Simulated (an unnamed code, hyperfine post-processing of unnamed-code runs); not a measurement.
# MnCO3: isotropic lines and sites in a paramagnetic 13C spectrum

Calculated values: DFT, PBEsol+U, plane-wave PAW, default files (PAW set soft_2), collinear spin, scalar-relativistic (unnamed code), contact and point-dipole shifts scaled to 320 K with Θ = 0 K (a pure Curie law); spin-only moments, above the ordering temperature.

```cif
data_structure
_symmetry_space_group_name_H-M 'P 1'
_symmetry_Int_Tables_number 1
_cell_length_a 5.8591
_cell_length_b 5.8591
_cell_length_c 5.8591
_cell_angle_alpha 48.124
_cell_angle_beta 48.124
_cell_angle_gamma 48.124
_cell_volume 102.19
loop_
_atom_site_label
_atom_site_type_symbol
_atom_site_fract_x
_atom_site_fract_y
_atom_site_fract_z
_atom_site_occupancy
Mn1 Mn 0.49001 0.49001 0.49001 1
Mn2 Mn 0.99001 0.99001 0.99001 1
O3 O 0.74063 0.47032 0.00973 1
O4 O 0.00973 0.74063 0.47032 1
O5 O 0.47032 0.00973 0.74063 1
O6 O 0.50973 0.97032 0.24063 1
O7 O 0.97032 0.24063 0.50973 1
O8 O 0.24063 0.50973 0.97032 1
C9 C 0.24021 0.24021 0.24021 1
C10 C 0.74021 0.74021 0.74021 1
```

13C MAS at 4.7 T (50.3 MHz), 40 kHz, 320 K; contact and dipolar shift alone, no orbital or quadrupolar part; lines under 1.5 % of the strongest are left out. NMR lines, with heights relative to the strongest:

| position (ppm) | intensity |
| --- | --- |
| 4037.1 | 2.5 |
| 4831.9 | 8.4 |
| 5626.6 | 100 |
| 6421.4 | 12 |

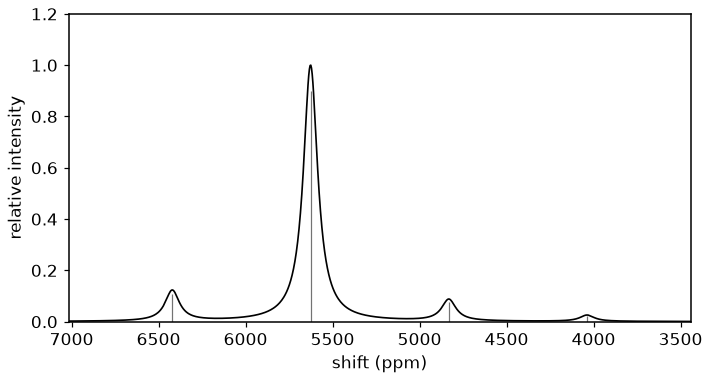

The NMR spectrum, broadened with Lorentzians of width 99 ppm; bars mark the lines.

**Question.** Which lines are isotropic ones rather than spinning sidebands, and which C atoms give them?

Sidebands are spaced by 795 ppm (the spinning rate over the resonance of 50.3 MHz). An isotropic line need not be the tallest: it is the area-weighted centre of its own family of sidebands, and the one that stays put when the rate is changed. Isotropic shifts: 5627 ppm for atom 9 and the 1 atom equivalent to it (6 Mn through links of 120° (6)), reduced anisotropy -949 ppm.

The run (unnamed code, SCF and fields at the nuclei, PBEsol+U, spin-polarised, MnCO3, 10 atoms, k-mesh 6×6×6, cutoff 420 eV) took 15 s on 4 threads of Arm Neoverse V2, shared host.

[Logs are printed without paths, hosts, clocks, repeated set-up lines and the standing remarks that a program may print on its own settings, such as how far it seeks lower states.]

[Hosts, paths, dates, database ids (printed as entryN), source tags and the programs' standing remarks are cut or masked in the printed files.]
